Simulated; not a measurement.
**The substitutional impurity Hf_Li in LiF (Fm-3m) at charge 0**

One charge state (0) of a substitutional impurity in LiF (Fm-3m), run in a cell of 54 host atoms with 1 Li taken out and 1 Hf put in.

Method: plane-wave PAW DFT, PBEsol; relaxation and single points of a defect supercell.

## Step 1: The starting structure

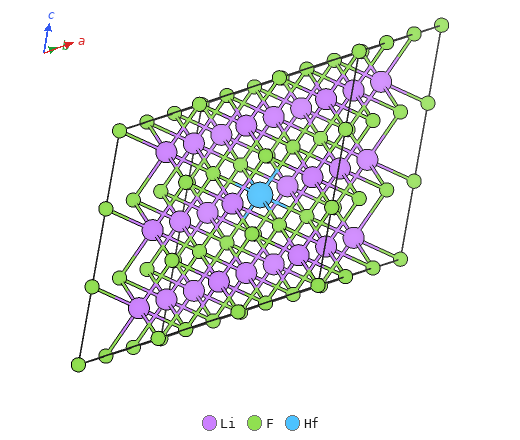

The starting structure, seen slightly off an axis (lithium purple, fluorine green, hafnium blue). Bonds to atoms that aren't drawn are left out. Some periodic images of atoms are drawn too.

The cell holds 54 atoms: 26 Li, 27 F and 1 Hf. Its edges and angles: a = 8.499 Å, b = 8.499 Å, c = 8.499 Å, α = 60.0°, β = 60.0°, γ = 60.0°. It derives from LiF (space group Fm-3m). Nearest the centre at fractional (0.667, 0.667, 0.333): Hf51 at 0.00 Å, F28 at 2.00 Å, F34 at 2.00 Å, F32 at 2.00 Å, F44 at 2.00 Å, F46 at 2.00 Å, F50 at 2.00 Å, Li13 at 2.83 Å.

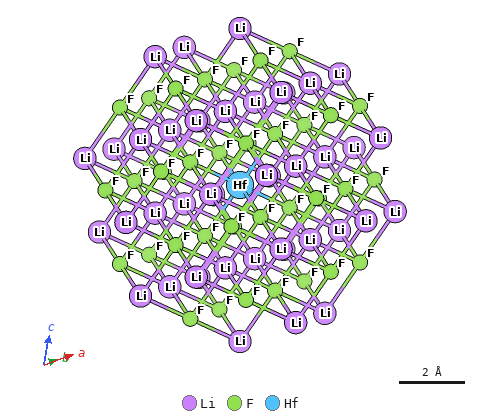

The atoms within 5 Å of the centre.

As a file:

```xyz
54
Lattice="0.0000 6.0099 6.0099 6.0099 0.0000 6.0099 6.0099 6.0099 0.0000" Properties=species:S:1:pos:R:3 pbc="T T T"
Li    0.0000    0.0000    0.0000
F     2.0033    2.0033    2.0033
Li    2.0033    2.0033    0.0000
F     4.0066    4.0066    2.0033
Li    4.0066    4.0066    0.0000
F     6.0099    6.0099    2.0033
Li    2.0033    0.0000    2.0033
F     4.0066    2.0033    4.0066
Li    4.0066    2.0033    2.0033
F     6.0099    4.0066    4.0066
Li    6.0099    4.0066    2.0033
F     8.0132    6.0099    4.0066
Li    4.0066    0.0000    4.0066
F     6.0099    2.0033    6.0099
Li    6.0099    2.0033    4.0066
F     8.0132    4.0066    6.0099
Li    8.0132    4.0066    4.0066
F    10.0165    6.0099    6.0099
Li    0.0000    2.0033    2.0033
F     2.0033    4.0066    4.0066
Li    2.0033    4.0066    2.0033
F     4.0066    6.0099    4.0066
Li    4.0066    6.0099    2.0033
F     6.0099    8.0132    4.0066
Li    2.0033    2.0033    4.0066
F     4.0066    4.0066    6.0099
Li    4.0066    4.0066    4.0066
F     6.0099    6.0099    6.0099
Li    6.0099    6.0099    4.0066
F     8.0132    8.0132    6.0099
Li    4.0066    2.0033    6.0099
F     6.0099    4.0066    8.0132
Li    6.0099    4.0066    6.0099
F     8.0132    6.0099    8.0132
Li    8.0132    6.0099    6.0099
F    10.0165    8.0132    8.0132
Li    0.0000    4.0066    4.0066
F     2.0033    6.0099    6.0099
Li    2.0033    6.0099    4.0066
F     4.0066    8.0132    6.0099
Li    4.0066    8.0132    4.0066
F     6.0099   10.0165    6.0099
Li    2.0033    4.0066    6.0099
F     4.0066    6.0099    8.0132
Li    4.0066    6.0099    6.0099
F     6.0099    8.0132    8.0132
Li    6.0099    8.0132    6.0099
F     8.0132   10.0165    8.0132
Li    4.0066    4.0066    8.0132
F     6.0099    6.0099   10.0165
Hf    6.0099    6.0099    8.0132
F     8.0132    8.0132   10.0165
Li    8.0132    8.0132    8.0132
F    10.0165   10.0165   10.0165
```

Screening for the image-charge correction: ε∞ = 2.09, ε0 = 9.46, from a response run on this crystal (DFPT, PBEsol) at that run's own cell.

The cell's shortest repeat is 8.5 Å.

The total moment is held at 1 μB.

## Step 2: Relaxing the atoms, PBEsol

Random displacements of about 0.05 Å break the site symmetry at the start, so that the relaxation can reach a distorted minimum if there is one. Forces are taken at one point at (¼, ¼, ¼). The electron count is odd, so at least one spin is unpaired; this run locks the moment at 1 μB.

Contents of q0_M1.relax/input.yaml:

```yaml
crystal:
  lattice:
    - [0.0, 2.00329385, 2.00329385]
    - [2.00329385, 0.0, 2.00329385]
    - [2.00329385, 2.00329385, 0.0]
  atoms:
    - { symbol: Li, position: [0.0, 0.0, 0.0] }
    - { symbol: F, position: [0.5, 0.5, 0.5] }
  supercell: [3, 3, 3]
  defects: [{ substitution: { at: 50, symbol: Hf } }]
basis:
  ecutwfc: 420
  xc_grid: 2
hamiltonian:
  xc: pbesol
  pseudopotentials: { kind: paw, paw: { folder: soft_1 }, xc_functional: pbe }
kpoints:
  mp_grid: { grid: [1, 1, 1], shift: [0.25, 0.25, 0.25] }
magnetization:
  spin_polarized: true
  initial_magnetization: 1
  spin_locking: { lock_magnetization: hard }
scf:
  occupations: { method: fixed }
  max_iter: 60
output:
  forces: true
  charged_corrections: { epsilon: 2.09, static_epsilon: 9.46 }
relax:
  f_tol: 0.02
  max_steps: 80
  random_displacement: { amplitude: 0.05, seed: 217 }
checkpoint:
  write: "../q0_M1.relax.run"
  compress: false
  write_wavefunctions: true
  write_every: 100000
```

On the command line:

```
$ dft run input.yaml --threads 4 --pin off --max-ram 7536MiB --backend cpu --events-out ev --progress --plain --runs-dir out
```

Numbers of over 12 decimals in the logs are rounded to 6 here.

The log of the run:

```text
[... repeated set-up lines and file paths are left out, and long positions are rounded to six places ...]
Engine: dft, aarch64-unknown-linux-gnu
Pseudopotentials: kind: paw
Pseudopotential: Li, paw, valence charge 3, recommended cutoff 420 eV (normal), soft_1/Li.paw
Pseudopotential: F, paw, valence charge 7, recommended cutoff 420 eV (normal), soft_1/F.paw
Pseudopotential: Hf, paw, valence charge 26, recommended cutoff 420 eV (normal), soft_1/Hf.paw
Functional definition: PBEsol
  exchange = pbesol_x
  correlation = pbesol_c
Crystal: 54 atoms, lattice volume = 434.138 Å³
Basis set: ecut = 420 eV, 8441 PW (Γ), exchange–correlation on 120×120×120 points (8 copies of the dense FFT grid, shifted against one another)
Bands: 201, of which v1, the nominal top of the filled ones, is band 147 counted from 1 (146 counted from 0)
Symmetry: 1 space group operations
k-points: 1
Non-local potential: Li, projectors of the file, l = 0: 3, l = 1: 2, l = 2: 1
Non-local potential: F, projectors of the file, l = 0: 2, l = 1: 2, l = 2: 1
Non-local potential: Hf, projectors of the file, l = 0: 3, l = 1: 2, l = 2: 2, l = 3: 3
PAW form: soft (Blöchl's): semilocal exchange-correlation on the pseudo side does not see the compensation charge
PAW frozen core: F, regenerated for the run's functional, and the local potential with it (the file was generated under x = pbe(κ = 0.804, μ = 0.219515), c = pbe(β = 0.066725))
PAW frozen core: Hf, regenerated for the run's functional, and the local potential with it (the file was generated under x = pbe(κ = 0.804, μ = 0.219515), c = pbe(β = 0.066725))
PAW one-centre angular grid: Li, 110 points (default); XC on 64 Gauss nodes
PAW one-centre angular grid: F, 110 points (default); XC on 64 Gauss nodes
PAW one-centre angular grid: Hf, 590 points (default); XC on 64 Gauss nodes
Initial density: superposition of atomic densities (chi_scale 0.1, normalization cell, long waves kept (reshape's long-wave potential 0.84 eV rms))
Starting moments: Σ|m| = 1 μB on 54 of 54 sites
Initial wavefunctions: pseudopotential atomic-orbital guess
Functional: x = pbesol(κ = 0.804, μ = 0.123457), c = pbesol(β = 0.046)
SCF iter   1: F=—  HF=-42668.615529 eV  |F-HF|=—  |Δ(HF+E_count)|=         —  Δρ=1.38e-1 (↑1.34e-1 ↓1.38e-1)  dr2=8.01e2  dr2_m=1.68e-1  M=1.000 μB ∫|m|=1.024 μB  β_m=0.30  ethr=3.10e-3  ⟨swp⟩=3.0  Hψ=1316  notcnv=0  defer=102
preconditioner: auto → Resta (q_TF=auto, 2.555 Å⁻¹)  ε∞=3.1  [insulator: Δε(μ)=0.018 eV  Ē_g=18.331 eV  n_scr=112 (ndim 8)  ℏωp=26.4 eV  f_vac=0.000  ε∞_Penn≈3.1]
spin=Collinear: Resta preconditioning applied to the charge; magnetization (m = ρ↑ − ρ↓) channel mixes plain (no charge-response kernel on spin).
SCF iter   2: F=—  HF=-42567.497162 eV  |F-HF|=—  |Δ(HF+E_count)|=    1.01e2  Δρ=4.17e-2 (↑4.14e-2 ↓4.17e-2)  dr2=2.41e1  dr2_m=2.72e-1  M=1.000 μB ∫|m|=1.061 μB  β_m=0.31  ethr=3.10e-3  ⟨swp⟩=4.0  Hψ=737  notcnv=0  defer=104
SCF iter   3: F=—  HF=-42560.239280 eV  |F-HF|=—  |Δ(HF+E_count)|=    7.26e0  Δρ=2.58e-2 (↑2.58e-2 ↓2.55e-2)  dr2=9.21e0  dr2_m=1.42e-1  M=1.000 μB ∫|m|=1.236 μB  β_m=0.38  ethr=3.10e-3  ⟨swp⟩=3.0  Hψ=668  notcnv=0  defer=102
SCF iter   4: F=—  HF=-42560.232529 eV  |F-HF|=—  |Δ(HF+E_count)|=   6.75e-3  Δρ=1.37e-2 (↑1.29e-2 ↓1.37e-2)  dr2=4.11e0  dr2_m=2.22e-2  M=1.000 μB ∫|m|=1.104 μB  β_m=0.42  ethr=3.10e-3  ⟨swp⟩=2.0  Hψ=718  notcnv=0  defer=102
SCF iter   5: F=—  HF=-42559.971260 eV  |F-HF|=—  |Δ(HF+E_count)|=   2.61e-1  Δρ=9.82e-3 (↑9.82e-3 ↓9.13e-3)  dr2=1.19e0  dr2_m=3.82e-2  M=1.000 μB ∫|m|=1.414 μB  β_m=0.62  ethr=1.40e-3  ⟨swp⟩=2.0  Hψ=716  notcnv=0  defer=104
SCF iter   6: F=—  HF=-42560.274969 eV  |F-HF|=—  |Δ(HF+E_count)|=   3.04e-1  Δρ=6.37e-3 (↑5.89e-3 ↓6.37e-3)  dr2=1.20e0  dr2_m=2.13e-2  M=1.000 μB ∫|m|=1.658 μB  β_m=0.66  ethr=4.07e-4  ⟨swp⟩=3.0  Hψ=605  notcnv=0  defer=105
SCF iter   7: F=—  HF=-42560.384545 eV  |F-HF|=—  |Δ(HF+E_count)|=   1.10e-1  Δρ=8.66e-3 (↑8.66e-3 ↓4.53e-3)  dr2=7.78e-1  dr2_m=5.87e-2  M=1.000 μB ∫|m|=2.089 μB  β_m=0.81  ethr=4.07e-4  ⟨swp⟩=3.0  Hψ=606  notcnv=0  defer=105
SCF iter   8: F=—  HF=-42560.400773 eV  |F-HF|=—  |Δ(HF+E_count)|=   1.62e-2  Δρ=4.98e-3 (↑4.98e-3 ↓4.77e-3)  dr2=4.27e-1  dr2_m=3.97e-2  M=1.000 μB ∫|m|=2.133 μB  β_m=0.83  ethr=2.66e-4  ⟨swp⟩=3.0  Hψ=536  notcnv=0  defer=105
SCF iter   9: F=—  HF=-42560.435549 eV  |F-HF|=—  |Δ(HF+E_count)|=   3.48e-2  Δρ=4.20e-3 (↑4.20e-3 ↓3.27e-3)  dr2=3.75e-1  dr2_m=2.22e-2  M=1.000 μB ∫|m|=2.203 μB  β_m=0.91  ethr=1.46e-4  ⟨swp⟩=3.5  Hψ=551  notcnv=0  defer=105
SCF iter  10: F=—  HF=-42560.433729 eV  |F-HF|=—  |Δ(HF+E_count)|=   1.82e-3  Δρ=3.17e-3 (↑3.17e-3 ↓1.66e-3)  dr2=1.51e-1  dr2_m=6.10e-3  M=1.000 μB ∫|m|=2.258 μB  β_m=0.94  ethr=1.28e-4  ⟨swp⟩=3.0  Hψ=661  notcnv=0  defer=105
SCF iter  11: F=—  HF=-42560.417536 eV  |F-HF|=—  |Δ(HF+E_count)|=   1.62e-2  Δρ=1.91e-3 (↑1.91e-3 ↓1.48e-3)  dr2=2.31e-2  dr2_m=3.92e-3  M=1.000 μB ∫|m|=2.227 μB  β_m=0.93  ethr=5.16e-5  ⟨swp⟩=4.0  Hψ=610  notcnv=0  defer=105
SCF iter  12: F=—  HF=-42560.418202 eV  |F-HF|=—  |Δ(HF+E_count)|=   6.66e-4  Δρ=9.43e-4 (↑9.43e-4 ↓6.31e-4)  dr2=9.06e-3  dr2_m=6.29e-4  M=1.000 μB ∫|m|=2.250 μB  β_m=0.77  ethr=7.89e-6  ⟨swp⟩=4.5  Hψ=611  notcnv=0  defer=105
SCF iter  13: F=—  HF=-42560.417247 eV  |F-HF|=—  |Δ(HF+E_count)|=   9.55e-4  Δρ=5.39e-4 (↑5.39e-4 ↓3.88e-4)  dr2=3.25e-3  dr2_m=3.62e-4  M=1.000 μB ∫|m|=2.228 μB  β_m=0.83  ethr=3.09e-6  ⟨swp⟩=3.0  Hψ=701  notcnv=0  defer=105
SCF iter  14: F=—  HF=-42560.417097 eV  |F-HF|=—  |Δ(HF+E_count)|=   1.50e-4  Δρ=2.70e-4 (↑2.70e-4 ↓1.37e-4)  dr2=6.46e-4  dr2_m=5.48e-5  M=1.000 μB ∫|m|=2.233 μB  β_m=0.92  ethr=1.11e-6  ⟨swp⟩=3.0  Hψ=605  notcnv=0  defer=105
SCF iter  15: F=—  HF=-42560.417054 eV  |F-HF|=—  |Δ(HF+E_count)|=   4.26e-5  Δρ=1.28e-4 (↑1.26e-4 ↓1.28e-4)  dr2=1.54e-4  dr2_m=3.84e-6  M=1.000 μB ∫|m|=2.236 μB  β_m=0.75  ethr=2.20e-7  ⟨swp⟩=2.5  Hψ=602  notcnv=0  defer=105
SCF iter  16: F=—  HF=-42560.417026 eV  |F-HF|=—  |Δ(HF+E_count)|=   2.85e-5  Δρ=1.06e-4 (↑1.06e-4 ↓4.13e-5)  dr2=3.94e-5  dr2_m=1.64e-5  M=1.000 μB ∫|m|=2.240 μB  β_m=0.73  ethr=5.25e-8  ⟨swp⟩=2.0  Hψ=597  notcnv=0  defer=105
SCF iter  17: F=—  HF=-42560.417038 eV  |F-HF|=—  |Δ(HF+E_count)|=   1.27e-5  Δρ=1.04e-4 (↑1.04e-4 ↓1.95e-5)  dr2=5.39e-5  dr2_m=1.29e-5  M=1.000 μB ∫|m|=2.242 μB  β_m=0.86  ethr=1.34e-8  ⟨swp⟩=2.0  Hψ=597  notcnv=0  defer=105
SCF iter  18: F=—  HF=-42560.417048 eV  |F-HF|=—  |Δ(HF+E_count)|=   9.42e-6  Δρ=3.15e-5 (↑2.90e-5 ↓3.15e-5)  dr2=1.60e-5  dr2_m=9.15e-7  M=1.000 μB ∫|m|=2.242 μB  β_m=0.72  ethr=1.34e-8  ⟨swp⟩=3.0  Hψ=601  notcnv=0  defer=105
[...]
greatest PAW one-centre occupation: 1.000 electrons in one spin orbital (limit 2), on the Li atom at site 36 (counted from 0), in its partial waves of l = 0
relax step   1: F+E_penalty+E_count = -42560.41704553 eV  Δ(F+E_penalty+E_count) = +0.000e0 eV  max|allowed force component| = 5.001e0 eV/Å  Δτ_max = 0.0000 Å  (20 SCF iters, dr2 threshold 1.00e-5 eV, accepted)
[... the SCF cycles and remarks between the steps are left out from here to the last step ...]
relax step   2: F+E_penalty+E_count = -42562.99205475 eV  Δ(F+E_penalty+E_count) = -2.575e0 eV  max|allowed force component| = 1.687e0 eV/Å  Δτ_max = 0.1561 Å  (8 SCF iters, dr2 threshold 1.00e-4 eV, accepted)
relax step   3: F+E_penalty+E_count = -42563.68768228 eV  Δ(F+E_penalty+E_count) = -6.956e-1 eV  max|allowed force component| = 3.726e-1 eV/Å  Δτ_max = 0.2000 Å  (8 SCF iters, dr2 threshold 1.00e-4 eV, accepted)
relax step   4: F+E_penalty+E_count = -42563.82621040 eV  Δ(F+E_penalty+E_count) = -1.385e-1 eV  max|allowed force component| = 1.892e-1 eV/Å  Δτ_max = 0.0857 Å  (7 SCF iters, dr2 threshold 8.68e-6 eV, accepted)
relax step   5: F+E_penalty+E_count = -42563.95335431 eV  Δ(F+E_penalty+E_count) = -1.271e-1 eV  max|allowed force component| = 3.314e-1 eV/Å  Δτ_max = 0.2000 Å  (10 SCF iters, dr2 threshold 2.24e-6 eV, accepted)
relax step   6: F+E_penalty+E_count = -42564.01960062 eV  Δ(F+E_penalty+E_count) = -6.625e-2 eV  max|allowed force component| = 1.506e-1 eV/Å  Δτ_max = 0.0398 Å  (8 SCF iters, dr2 threshold 2.83e-5 eV, accepted)
relax step   7: F+E_penalty+E_count = -42564.03061338 eV  Δ(F+E_penalty+E_count) = -1.101e-2 eV  max|allowed force component| = 3.012e-1 eV/Å  Δτ_max = 0.1046 Å  (9 SCF iters, dr2 threshold 4.68e-6 eV, accepted)
relax step   8: F+E_penalty+E_count = -42564.05690803 eV  Δ(F+E_penalty+E_count) = -2.629e-2 eV  max|allowed force component| = 6.060e-2 eV/Å  Δτ_max = 0.0450 Å  (6 SCF iters, dr2 threshold 1.87e-5 eV, accepted)
relax step   9: F+E_penalty+E_count = -42564.05749091 eV  Δ(F+E_penalty+E_count) = -5.829e-4 eV  max|allowed force component| = 8.915e-2 eV/Å  Δτ_max = 0.0277 Å  (10 SCF iters, accepted)
relax step  10: F+E_penalty+E_count = -42564.05999347 eV  Δ(F+E_penalty+E_count) = -2.503e-3 eV  max|allowed force component| = 8.893e-3 eV/Å  Δτ_max = 0.0133 Å  (7 SCF iters, dr2 threshold 4.97e-7 eV, accepted)
iter 1 solved again at ethr=5.80e-12 eV; its pass at ethr=3.10e-3 eV (dr2=1.70e-8 eV) is discarded
SCF iter   1: F=—  HF=-42564.059993 eV  |F-HF|=—  |Δ(HF+E_count)|=         —  Δρ=1.75e-6 (↑1.75e-6 ↓1.45e-6)  dr2=1.70e-8  dr2_m=4.48e-9  M=1.000 μB ∫|m|=1.889 μB  β_m=0.30  ethr=5.80e-12  ⟨swp⟩=1.0  Hψ=932  notcnv=0  defer=101
iter 2 did not close the SCF: its close was put off for a magnetic moment that had not settled (scf_convergence_deferred on its scf_iter line)
SCF iter   2: F=-42564.059993 eV  HF=-42564.059993 eV  |F-HF|=7.29e-9  |Δ(HF+E_count)|=   3.19e-9  Δρ=1.41e-6 (↑1.41e-6 ↓1.10e-6)  dr2=9.05e-9  dr2_m=3.49e-9  M=1.000 μB ∫|m|=1.889 μB  β_m=0.52  ethr=5.80e-12  ⟨swp⟩=3.0  Hψ=996  notcnv=0
iter 3 did not close the SCF: its close was put off for a magnetic moment that had not settled (scf_convergence_deferred on its scf_iter line)
SCF iter   3: F=-42564.059993 eV  HF=-42564.059993 eV  |F-HF|=2.30e-9  |Δ(HF+E_count)|=   9.96e-9  Δρ=9.40e-7 (↑9.40e-7 ↓6.56e-7)  dr2=3.27e-9  dr2_m=1.72e-9  M=1.000 μB ∫|m|=1.889 μB  β_m=0.66  ethr=3.09e-12  ⟨swp⟩=1.0  Hψ=1004  notcnv=0
SCF iter   4: F=-42564.059993 eV  HF=-42564.059993 eV  |F-HF|=4.58e-10  |Δ(HF+E_count)|=   6.82e-9  Δρ=3.91e-7 (↑3.91e-7 ↓2.82e-7)  dr2=4.42e-10  dr2_m=3.06e-10  M=1.000 μB ∫|m|=1.889 μB  ethr=1.12e-12  ⟨swp⟩=1.0  Hψ=1006  notcnv=0
SCF 11 converged in 4 iterations: F = -42564.059993 eV  dr2 = 4.42e-10
relax step  11: F+E_penalty+E_count = -42564.05999349 eV  Δ(F+E_penalty+E_count) = -1.879e-8 eV  max|allowed force component| = 8.829e-3 eV/Å  Δτ_max = 0.0000 Å  (4 SCF iters, accepted)
NSCF: frozen V_eff on 1 k-points
the band table was solved once a step of the walk had ended and its energy, with any forces and stress, was formed, with the checks that follow a solve (1890 applications of the Hamiltonian). They found nothing against the state; [...]
SCF converged after 4 iterations
Magnetization: 1.0000 μB (147.0000 up, 146.0000 down)
Absolute magnetization: 1.9145 μB (∫|ρ↑−ρ↓|, with the PAW one-centre terms)
Spin contamination: 0.6388 ħ² per cell (⟨S²⟩ above its minimum at these occupations)
Per-site moments (μB) at R_I (Å): [(-6.120290078080795e-5, 0.777771), (-0.000102626, 0.788678), (-3.114613538182732e-5, 0.793156), [... 51 left out ...]
Free energy (F): -42564.059993 eV
Harris-Foulkes:  -42564.059993 eV  (|F-HF|=4.58e-10)
Internal energy: -42564.059993 eV  (E = F + TS)
E sigma→0 (E₀):  -42564.059993 eV
Fermi energy:    9.406825 (↑ 9.406825, ↓ 9.127795) eV
--- Per-component energies (eV) ---
  E_band       = -3110.558698
  E_kinetic    = 6239.774226
  E_local      = -25867.260734  (includes V_loc(G=0)·N_el)
  E_nonlocal   = 1928.729676
  E_hartree    = 10146.178177
  E_xc         = -2577.698995
  E_vxc        = -3243.337028  (∫ρ·V_xc dr)
  E_paw        = -13520.361754  (= ΣΔE_a)
  E_vpaw       = -2460.846671  (= ΣTr[D̂ρ^β])
  E_aug_tail   = 0.025839  (compensation charges beyond the density's cutoff)
  E_ewald      = -18915.843438
  E_core_change = 2.397008  (= ΣΔE_core)
  E_smearing   = -0.000000  (= −TS)
  E_closure    = 0.000000  (closes the sum)
  Σ components = -42564.059993   (vs F -42564.059993, Δ=0.00e0)
--- Forces (eV/Å), atoms counted from 1 ---
  atom   1  Li     0.00236318     0.00096261     0.00062505
  atom   2  F     -0.00065124     0.00422161    -0.00337826
  [... 25 atoms left out ...]
  atom  28  F      0.00490187    -0.00528156     0.00694254
  [... 3 atoms left out ...]
  atom  32  F     -0.00065525    -0.00021080    -0.00386231
  [... 1 atom left out ...]
  atom  34  F      0.00096803    -0.00432495    -0.00607786
  atom  35  Li    -0.00216208    -0.00039060     0.00399286
  [... 8 atoms left out ...]
  atom  44  F     -0.00418608     0.00563532     0.00827955
  [... 1 atom left out ...]
  atom  46  F      0.00215197     0.00079932     0.00438113
  atom  47  Li     0.00000883    -0.00604592     0.00547326
  [... 2 atoms left out ...]
  atom  50  F     -0.00105434     0.00678820    -0.00882839
  atom  51  Hf     0.00074208    -0.00372467    -0.00261291
  [... 1 atom left out ...]
  atom  53  Li    -0.00297138    -0.00309393     0.00241843
  [... 1 atom left out ...]
  max |Σ_I F_I| component: 7.23e-6 eV/Å
--- Band table (eV) ---
  k-point 0 ↑: bands = ["-53.7724", "-38.4240", "-38.4058", "-38.3035", [... 193 left out ...] "19.0061", "19.2656", "19.5684", "19.7609"]
  k-point 0 ↓: bands = ["-53.5375", "-38.4043", "-38.3859", "-38.3050", [... 193 left out ...] "19.0025", "19.2960", "19.6223", "19.7534"]
--- Relaxed structure (11 steps of the walk, 11 accepted, 0 SCFs on fresh bases) ---
  F+E_penalty+E_count = -42564.05999349 eV   max|allowed force component| = 8.829e-3 eV/Å
  atoms:
    - { symbol: Li, position: [0.004839, -0.001453, -0.001861] }
    - { symbol: F, position: [0.166395, 0.165396, 0.165452] }
    [... 25 atoms left out ...]
    - { symbol: F, position: [0.448946, 0.521807, 0.516684] }
    [... 3 atoms left out ...]
    - { symbol: F, position: [0.448857, 0.849105, 0.189905] }
    [... 1 atom left out ...]
    - { symbol: F, position: [0.445267, 0.850364, 0.517928] }
    - { symbol: Li, position: [0.312982, 0.670550, 0.681077] }
    [... 8 atoms left out ...]
    - { symbol: F, position: [0.884931, 0.482451, 0.149979] }
    [... 1 atom left out ...]
    - { symbol: F, position: [0.882765, 0.483516, 0.477453] }
    - { symbol: Li, position: [0.665370, 0.325250, 0.675116] }
    [... 2 atoms left out ...]
    - { symbol: F, position: [0.882201, 0.810859, 0.150917] }
    - { symbol: Hf, position: [0.665528, 0.666433, 0.334225] }
    [... 1 atom left out ...]
    - { symbol: Li, position: [0.662425, 0.668161, 0.674286] }
    [... 1 atom left out ...]
```

The job ended after 1.8 min (4 threads of Arm Neoverse V1, shared host; peak memory 1.3 GiB; 6.8 min of CPU time).

(Continued in part 2 of 2.)

[Logs are printed without paths, hosts, clocks, repeated set-up lines and the standing remarks that a program may print on its own settings, such as how far it seeks lower states.]

[Hosts, paths, dates, database ids (printed as entryN), source tags and the programs' standing remarks are cut or masked in the printed files.]

[A defect's name tells the site on which it was built; relaxed atoms can leave that site.]

[For some hosts the program warned that the k-mesh of the response run may be too coarse for force constants and the static dielectric constant; such warnings are not shown here.]
